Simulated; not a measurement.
**Phonon-limited resistivity of YbP (Fm-3m)**

The plan: relax YbP (Fm-3m), check its phonons, and, if the lattice is stable, compute its Eliashberg function and ρ(T).

Calculated with an electronic-structure code; DFT PBEsol, scalar-relativistic, plane waves, PAW.

**What experiment says.**

“Thermal Properties of Heavy Fermion Compound YbP” (2001, arxiv:cond-mat/0107085) reports for YbP, by adiabatic heat pulse calorimetry (stoichiometric single crystal, nuclear part subtracted): Sommerfeld coefficient γ (electronic specific heat coefficient in the antiferromagnetic state) 120 mJ/(mol K²).

## 1. Set-up

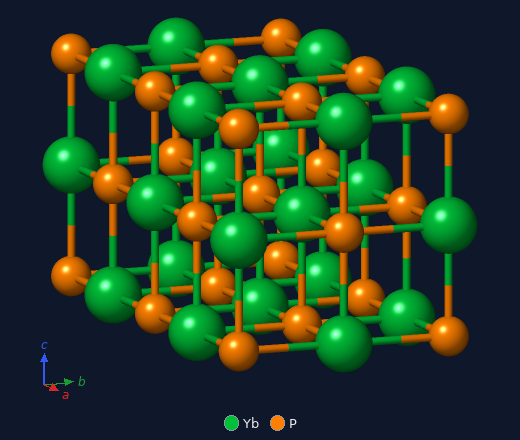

Start, viewed slightly off an axis; ytterbium green, phosphorus orange. 2×1×1 cells are drawn. This picture shows the conventional cell, with its axes. Some periodic images of atoms are drawn too.

Coordinates:

```cif
data_structure
_symmetry_space_group_name_H-M 'P 1'
_symmetry_Int_Tables_number 1
_cell_length_a 3.9255
_cell_length_b 3.9255
_cell_length_c 3.9255
_cell_angle_alpha 60.000
_cell_angle_beta 60.000
_cell_angle_gamma 60.000
_cell_volume 42.77
loop_
_atom_site_label
_atom_site_type_symbol
_atom_site_fract_x
_atom_site_fract_y
_atom_site_fract_z
_atom_site_occupancy
Yb1 Yb 0.50000 0.50000 0.50000 1
P2 P 0.00000 0.00000 0.00000 1
```

## 2. Relaxing cell and atoms

Lattice constant and positions set the bands and the force constants, so the cell is relaxed first.

Contents of input.yaml:

```yaml
crystal:
  lattice:
    - [0.0, 2.77575, 2.77575]
    - [2.77575, 0.0, 2.77575]
    - [2.77575, 2.77575, 0.0]
  atoms:
    - { symbol: Yb, position: [0.5, 0.5, 0.5] }
    - { symbol: P, position: [0.0, 0.0, 0.0] }
kpoints:
  mp_grid: { grid: [10, 10, 10] }
hamiltonian:
  xc: pbesol
scf:
  occupations: { method: gaussian, width: 0.1 }
output:
  forces: true
  stress: true
  eigenvalues: true
relax:
  adjacent_minimum: "off"
  f_tol: 0.005
  max_steps: 80
  cell: { stress_tol: 0.05 }
```

On the command line:

```sh
$ dft run input.yaml --threads 4 --pin off --max-ram 10240MiB --backend cpu --events-out ev --progress --plain --runs-dir out
```

Numbers of over 12 decimals in the logs are rounded to 6 here.

The log of the run:

```text
Engine: dft, aarch64-unknown-linux-gnu
Pseudopotentials: kind: paw
Pseudopotential: Yb, paw, valence charge 24, recommended cutoff 420 eV (normal), Yb.paw
Pseudopotential: P, paw, valence charge 5, recommended cutoff 420 eV (normal), P.paw
Functional definition: PBEsol
  exchange = pbesol_x
  correlation = pbesol_c
Crystal: 2 atoms, lattice volume = 42.773 Å³
Basis set: ecut = 420 eV, 869 PW (Γ), exchange–correlation on 54×54×54 points (8 copies of the dense FFT grid, shifted against one another)
Bands: 19, of which v1, the nominal top of the filled ones, is band 15 counted from 1 (14 counted from 0)
Symmetry: 48 space group operations
Space group: Fm-3m (ITA 225), of the structure as read, at distance tolerance 3.5e-5 Å
k-points: 47 of 1000
Non-local potential: Yb, projectors of the file, l = 0: 3, l = 1: 2, l = 2: 2, l = 3: 3
Non-local potential: P, projectors of the file, l = 0: 2, l = 1: 2, l = 2: 2
PAW form: soft (Blöchl's): semilocal exchange-correlation on the pseudo side does not see the compensation charge
PAW frozen core: Yb, regenerated for the run's functional, and the local potential with it (the file was generated under x = pbe(κ = 0.804, μ = 0.219515), c = pbe(β = 0.066725))
PAW frozen core: P, regenerated for the run's functional, and the local potential with it (the file was generated under x = pbe(κ = 0.804, μ = 0.219515), c = pbe(β = 0.066725))
PAW one-centre angular grid: Yb, 590 points (default); XC on 64 Gauss nodes
PAW one-centre angular grid: P, 110 points (default); XC on 64 Gauss nodes
Initial density: superposition of atomic densities (neutral atoms: chi_scale 0, normalization atom), corrected by the library's trained network
Initial wavefunctions: pseudopotential atomic-orbital guess
Functional: x = pbesol(κ = 0.804, μ = 0.123457), c = pbesol(β = 0.046)
SCF iter   1: F=—  HF=-14419.053411 eV  |F-HF|=—  |Δ(HF+E_count)|=         —  Δρ=9.49e-3  dr2=5.28e-2  ethr=1.77e-3  ⟨swp⟩=5.6  Hψ=4297  notcnv=0
preconditioner: auto → Kerker (q_TF=auto, 2.557 Å⁻¹)  [metal: Δε(μ)=0.035 eV  Ē_g=10.950 eV  σ=0.100 eV  W_gap=0.20  n_scr=14 (ndim 8)  ℏωp=29.5 eV  f_vac=0.000  D(μ)=2.83/eV (n_scr^D=26)]
SCF iter   2: F=—  HF=-14419.046905 eV  |F-HF|=—  |Δ(HF+E_count)|=   6.51e-3  Δρ=5.87e-3  dr2=2.06e-2  ethr=1.82e-4  ⟨swp⟩=2.1  Hψ=1807  notcnv=0
SCF iter   3: F=—  HF=-14419.044012 eV  |F-HF|=—  |Δ(HF+E_count)|=   2.89e-3  Δρ=1.22e-3  dr2=5.87e-4  ethr=7.11e-5  ⟨swp⟩=1.6  Hψ=992  notcnv=0
SCF iter   4: F=—  HF=-14419.044076 eV  |F-HF|=—  |Δ(HF+E_count)|=   6.40e-5  Δρ=3.98e-4  dr2=4.99e-5  ethr=2.02e-6  ⟨swp⟩=2.1  Hψ=1380  notcnv=0
SCF iter   5: F=—  HF=-14419.044064 eV  |F-HF|=—  |Δ(HF+E_count)|=   1.22e-5  Δρ=1.45e-4  dr2=1.50e-5  ethr=1.72e-7  ⟨swp⟩=2.0  Hψ=1541  notcnv=0
SCF iter   6: F=—  HF=-14419.044064 eV  |F-HF|=—  |Δ(HF+E_count)|=   5.13e-7  Δρ=2.10e-5  dr2=1.53e-7  ethr=5.16e-8  ⟨swp⟩=2.3  Hψ=1366  notcnv=0
SCF iter   7: F=—  HF=-14419.044064 eV  |F-HF|=—  |Δ(HF+E_count)|=   2.71e-8  Δρ=7.75e-6  dr2=2.60e-8  ethr=3.45e-10  ⟨swp⟩=8.3  Hψ=5280  notcnv=0
SCF iter   8: F=-14419.044064 eV  HF=-14419.044064 eV  |F-HF|=1.46e-8  |Δ(HF+E_count)|=   4.99e-8  Δρ=2.37e-6  dr2=3.83e-9  ethr=8.97e-11  ⟨swp⟩=5.8  Hψ=3912  notcnv=0
SCF 1 converged in 8 iterations: F = -14419.044064 eV  dr2 = 3.83e-9
  greatest PAW one-centre occupation: 0.997 electrons in one spin orbital (limit 2), on the Yb atom at site 0 (counted from 0), in its partial waves of l = 0
relax step   1: F+E_penalty+E_count = -14419.04406403 eV  Δ(F+E_penalty+E_count) = +0.000e0 eV  max|allowed force component| = 2.900e-28 eV/Å  Δτ_max = 0.0000 Å  P = -1.376 GPa  Ω = 42.773 Å³  (8 SCF iters, dr2 threshold 1.00e-7 eV, accepted)
Crystal: 2 atoms, lattice volume = 41.426 Å³
Initial density: handed on by an earlier stage of this run
Initial wavefunctions: those handed on with the density
iter 1 solved again at ethr=2.96e-4 eV; its pass at ethr=3.10e-3 eV (dr2=8.59e-2 eV) is discarded
SCF iter   1: F=—  HF=-14419.054937 eV  |F-HF|=—  |Δ(HF+E_count)|=         —  Δρ=1.54e-2  dr2=8.62e-2  ethr=2.96e-4  ⟨swp⟩=1.6  Hψ=5569  notcnv=0
preconditioner: auto → Kerker (q_TF=auto, 2.571 Å⁻¹)  [metal: Δε(μ)=0.050 eV  Ē_g=10.934 eV  σ=0.100 eV  W_gap=0.27  n_scr=14 (ndim 8)  ℏωp=30.0 eV  f_vac=0.000  D(μ)=3.68/eV (n_scr^D=58)]
SCF iter   2: F=—  HF=-14419.048179 eV  |F-HF|=—  |Δ(HF+E_count)|=   6.76e-3  Δρ=6.47e-3  dr2=1.64e-2  ethr=2.96e-4  ⟨swp⟩=1.9  Hψ=1049  notcnv=0
SCF iter   3: F=—  HF=-14419.046779 eV  |F-HF|=—  |Δ(HF+E_count)|=   1.40e-3  Δρ=2.88e-3  dr2=3.66e-3  ethr=5.64e-5  ⟨swp⟩=1.6  Hψ=1058  notcnv=0
SCF iter   4: F=—  HF=-14419.046354 eV  |F-HF|=—  |Δ(HF+E_count)|=   4.25e-4  Δρ=2.36e-4  dr2=4.33e-5  ethr=1.26e-5  ⟨swp⟩=1.6  Hψ=1051  notcnv=0
SCF iter   5: F=—  HF=-14419.046388 eV  |F-HF|=—  |Δ(HF+E_count)|=   3.35e-5  Δρ=6.36e-5  dr2=9.14e-7  ethr=1.49e-7  ⟨swp⟩=2.1  Hψ=1568  notcnv=0
SCF iter   6: F=—  HF=-14419.046384 eV  |F-HF|=—  |Δ(HF+E_count)|=   4.27e-6  Δρ=2.92e-5  dr2=3.98e-7  ethr=6.90e-10  ⟨swp⟩=8.8  Hψ=5660  notcnv=0
SCF iter   7: F=-14419.046383 eV  HF=-14419.046384 eV  |F-HF|=7.46e-8  |Δ(HF+E_count)|=   6.14e-9  Δρ=3.02e-6  dr2=3.44e-9  ethr=6.90e-10  ⟨swp⟩=5.2  Hψ=3766  notcnv=0
SCF 2 converged in 7 iterations: F = -14419.046383 eV  dr2 = 3.44e-9
relax step   2: F+E_penalty+E_count = -14419.04638344 eV  Δ(F+E_penalty+E_count) = -2.319e-3 eV  max|allowed force component| = 2.551e-29 eV/Å  Δτ_max = 0.0000 Å  P = +0.928 GPa  Ω = 41.426 Å³  energy of the carried Pulay correction = +1.817e-4 eV  (7 SCF iters, dr2 threshold 2.00e-7 eV, accepted)
Crystal: 2 atoms, lattice volume = 41.958 Å³
iter 1 solved again at ethr=5.81e-5 eV; its pass at ethr=3.10e-3 eV (dr2=1.68e-2 eV) is discarded
SCF iter   1: F=—  HF=-14419.049201 eV  |F-HF|=—  |Δ(HF+E_count)|=         —  Δρ=6.26e-3  dr2=1.47e-2  ethr=5.81e-5  ⟨swp⟩=2.0  Hψ=4948  notcnv=0
preconditioner: auto → Kerker (q_TF=auto, 2.565 Å⁻¹)  [metal: Δε(μ)=0.044 eV  Ē_g=11.004 eV  σ=0.100 eV  W_gap=0.24  n_scr=14 (ndim 8)  ℏωp=29.8 eV  f_vac=0.000  D(μ)=2.91/eV (n_scr^D=26)]
SCF iter   2: F=—  HF=-14419.048099 eV  |F-HF|=—  |Δ(HF+E_count)|=   1.10e-3  Δρ=2.70e-3  dr2=2.92e-3  ethr=5.05e-5  ⟨swp⟩=1.0  Hψ=896  notcnv=0
SCF iter   3: F=—  HF=-14419.047826 eV  |F-HF|=—  |Δ(HF+E_count)|=   2.72e-4  Δρ=8.11e-4  dr2=3.18e-4  ethr=1.01e-5  ⟨swp⟩=1.2  Hψ=901  notcnv=0
SCF iter   4: F=—  HF=-14419.047789 eV  |F-HF|=—  |Δ(HF+E_count)|=   3.76e-5  Δρ=8.81e-5  dr2=5.34e-6  ethr=1.10e-6  ⟨swp⟩=2.0  Hψ=1350  notcnv=0
SCF iter   5: F=—  HF=-14419.047792 eV  |F-HF|=—  |Δ(HF+E_count)|=   2.90e-6  Δρ=1.95e-5  dr2=2.03e-7  ethr=1.84e-8  ⟨swp⟩=2.1  Hψ=1573  notcnv=0
SCF iter   6: F=-14419.047791 eV  HF=-14419.047791 eV  |F-HF|=2.61e-8  |Δ(HF+E_count)|=   8.30e-7  Δρ=7.24e-6  dr2=1.62e-8  ethr=6.90e-10  ⟨swp⟩=7.7  Hψ=5248  notcnv=0
SCF 3 converged in 6 iterations: F = -14419.047791 eV  dr2 = 1.62e-8
relax step   3: F+E_penalty+E_count = -14419.04779094 eV  Δ(F+E_penalty+E_count) = -1.407e-3 eV  max|allowed force component| = 1.048e-29 eV/Å  Δτ_max = 0.0000 Å  P = -0.026 GPa  Ω = 41.958 Å³  energy of the carried Pulay correction = +1.092e-4 eV  (6 SCF iters, dr2 threshold 2.00e-7 eV, accepted)
Initial wavefunctions: pseudopotential atomic-orbital guess (no wavefunctions were taken with the density)
iter 1 solved again at ethr=1.53e-8 eV; its pass at ethr=3.10e-3 eV (dr2=4.44e-6 eV) is discarded
SCF iter   1: F=—  HF=-14419.047685 eV  |F-HF|=—  |Δ(HF+E_count)|=         —  Δρ=1.36e-5  dr2=2.40e-8  ethr=1.53e-8  ⟨swp⟩=5.6  Hψ=8572  notcnv=0
preconditioner: auto → Kerker (q_TF=auto, 2.565 Å⁻¹)  [metal: Δε(μ)=0.044 eV  Ē_g=10.974 eV  σ=0.100 eV  W_gap=0.24  n_scr=14 (ndim 8)  ℏωp=29.8 eV  f_vac=0.000  D(μ)=3.13/eV (n_scr^D=26)]
SCF iter   2: F=—  HF=-14419.047686 eV  |F-HF|=—  |Δ(HF+E_count)|=   7.11e-7  Δρ=9.56e-6  dr2=1.94e-8  ethr=8.28e-11  ⟨swp⟩=2.9  Hψ=1789  notcnv=0
SCF iter   3: F=—  HF=-14419.047686 eV  |F-HF|=—  |Δ(HF+E_count)|=   5.78e-9  Δρ=2.99e-6  dr2=2.73e-9  ethr=6.68e-11  ⟨swp⟩=2.4  Hψ=1411  notcnv=0
SCF iter   4: F=—  HF=-14419.047686 eV  |F-HF|=—  |Δ(HF+E_count)|=   1.66e-9  Δρ=8.19e-7  dr2=2.33e-10  ethr=9.42e-12  ⟨swp⟩=2.1  Hψ=1563  notcnv=0
SCF iter   5: F=—  HF=-14419.047686 eV  |F-HF|=—  |Δ(HF+E_count)|=    0.00e0  Δρ=2.24e-7  dr2=3.79e-11  ethr=1.00e-12  ⟨swp⟩=2.1  Hψ=1583  notcnv=0
SCF iter   6: F=-14419.047686 eV  HF=-14419.047686 eV  |F-HF|=1.46e-11  |Δ(HF+E_count)|=  3.64e-12  Δρ=8.78e-8  dr2=4.22e-12  ethr=1.00e-12  ⟨swp⟩=7.6  Hψ=5223  notcnv=0
SCF 4 converged in 6 iterations: F = -14419.047686 eV  dr2 = 4.22e-12
relax step   4: F+E_penalty+E_count = -14419.04768610 eV  Δ(F+E_penalty+E_count) = +1.048e-4 eV  max|allowed force component| = 3.479e-29 eV/Å  Δτ_max = 0.0000 Å  P = -0.029 GPa  Ω = 41.958 Å³  stress off target by 2.87e-2 GPa  SCF on the basis re-selected at this cell (its energy is not comparable with the rows above)  (6 SCF iters)
basis re-selected at this cell: Δ(F+E_penalty+E_count) = +1.048e-4 eV, ΔP = -0.003 GPa vs the last step (what re-selecting the basis moved, of the pressure what is left beyond the Pulay correction that the steps carried, after the strain that the cell walked since its last selection, with what the two solves' SCF thresholds leave and, on support functions, any second-order correction that the steps lacked; it is no m [...]
SCF converged after 6 iterations
Free energy (F): -14419.047686 eV
Harris-Foulkes:  -14419.047686 eV  (|F-HF|=1.46e-11)
Internal energy: -14419.032046 eV  (E = F + TS)
E sigma→0 (E₀):  -14419.039866 eV
Entropy (-TS):   -0.015640 eV (-7.820 meV/atom)
Fermi energy:    11.567766 eV
--- Per-component energies (eV) ---
  E_band       = 62.233364
  E_kinetic    = 437.073877
  E_local      = -6157.823037  (includes V_loc(G=0)·N_el)
  E_nonlocal   = 564.186060
  E_hartree    = 2680.640103
  E_xc         = -229.101956
  E_vxc        = -271.367756  (∫ρ·V_xc dr)
  E_paw        = -7777.166721  (= ΣΔE_a)
  E_vpaw       = 128.884188  (= ΣTr[D̂ρ^β])
  E_aug_tail   = 0.000005  (compensation charges beyond the density's cutoff)
  E_ewald      = -3938.015667
  E_core_change = 1.175290  (= ΣΔE_core)
  E_smearing   = -0.015640  (= −TS)
  E_closure    = -0.000000  (closes the sum)
  Σ components = -14419.047686   (vs F -14419.047686, Δ=0.00e0)
--- Forces (eV/Å), atoms counted from 1 ---
  atom   1  Yb     0.00000000    -0.00000000    -0.00000000
  atom   2  P      0.00000000    -0.00000000     0.00000000
  max |Σ_I F_I| component: 6.93e-29 eV/Å
--- Stress (GPa, compression-positive) ---
       -0.028711      -0.000000      -0.000000
       -0.000000      -0.028711      -0.000000
       -0.000000      -0.000000      -0.028711
  P = ⅓ Tr σ = -0.0287 GPa (-0.287 kbar)
--- Band table (eV; the first three rows and the last of 47) ---
  k-point 0: bands = [... 11 lower, 11.2455, 13.1054, 13.1054, 13.1054, 14.3141, 14.3141, 14.3141, 15.2831]
  k-point 1: bands = [... 11 lower, 11.2458, 12.2939, 12.5868, 12.5868, 14.5822, 14.5822, 14.6425, 15.9587]
  k-point 2: bands = [... 11 lower, 11.2466, 11.4898, 11.8606, 11.8606, 14.9121, 15.1675, 15.1675, 17.3588]
  k-point 46: bands = [... 11 lower, 11.1836, 11.1963, 11.2792, 11.3690, 14.9723, 16.5113, 16.8532, 18.8318]
--- Relaxed structure (3 steps of the walk, 3 accepted, 1 SCFs on fresh bases) ---
  F+E_penalty+E_count = -14419.04768610 eV   max|allowed force component| = 3.479e-29 eV/Å   (the final SCF, on the basis selected at the relaxed cell)
  cell:  # Å, volume = 41.9581 Å³
    - [0, 2.758006, 2.758006]
    - [2.758006, 0, 2.758006]
    - [2.758006, 2.758006, 0]
  atoms:
    - { symbol: Yb, position: [0.5, 0.5, 0.5] }
    - { symbol: P, position: [0, 0, 0] }
```

It took 3.6 s on 4 threads of Arm Neoverse V1, shared host; peak memory 0.37 GiB.

The steps of the relaxation:

```csv
step,energy less that of the first step (eV),largest force component (eV/Å),pressure (GPa),volume (Å³)
1,0.0000,0.0000,-1.38,42.77
2,-0.0023,0.0000,0.93,41.43
3,-0.0037,0.0000,-0.03,41.96
4*,-0.0036,0.0000,-0.03,41.96
```

Relaxation steps marked * repeat the geometry before them on a plane-wave basis chosen anew for their cell, so energy and pressure can jump there.

The run keeps the 48 symmetry operations that it works with, so distortions that break them were not tested.

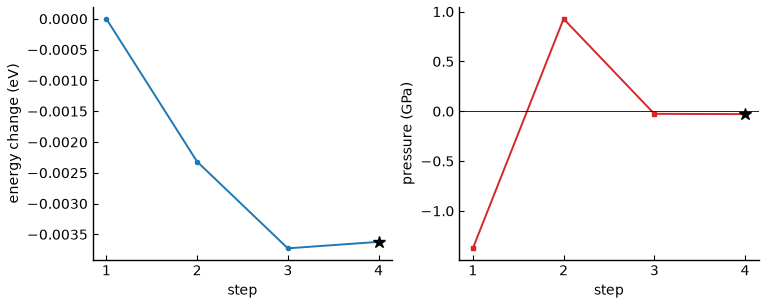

Energy and pressure along the relaxation. Stars mark steps on a basis chosen anew.

```csv
"conventional cell, symmetrised",before,after,change
a (Å),5.551,5.516,-0.6 %
b (Å),5.551,5.516,-0.6 %
c (Å),5.551,5.516,-0.6 %
volume (Å³/atom),21.39,20.98,-1.9 %
```

Final coordinates:

```xyz
2
Lattice="0.0000 2.7580 2.7580 2.7580 0.0000 2.7580 2.7580 2.7580 0.0000" Properties=species:S:1:pos:R:3 pbc="T T T"
Yb    2.7580    2.7580    2.7580
P     0.0000    0.0000    0.0000
```

Numbers from this step:

```yaml
pressure: -0.02871 GPa
volume_per_atom: 20.98 Å³
metallic_on_mesh: yes
gap_on_the_k_mesh: 0 eV
```

The largest force is now zero by symmetry and the largest stress component 0.029 GPa, small enough for phonons.

(Continued in part 2 of 3.)

[Logs are printed without paths, hosts, clocks, repeated set-up lines and the standing remarks that a program may print on its own settings, such as how far it seeks lower states.]

[Hosts, paths, dates, database ids (printed as entryN), source tags and the programs' standing remarks are cut or masked in the printed files.]
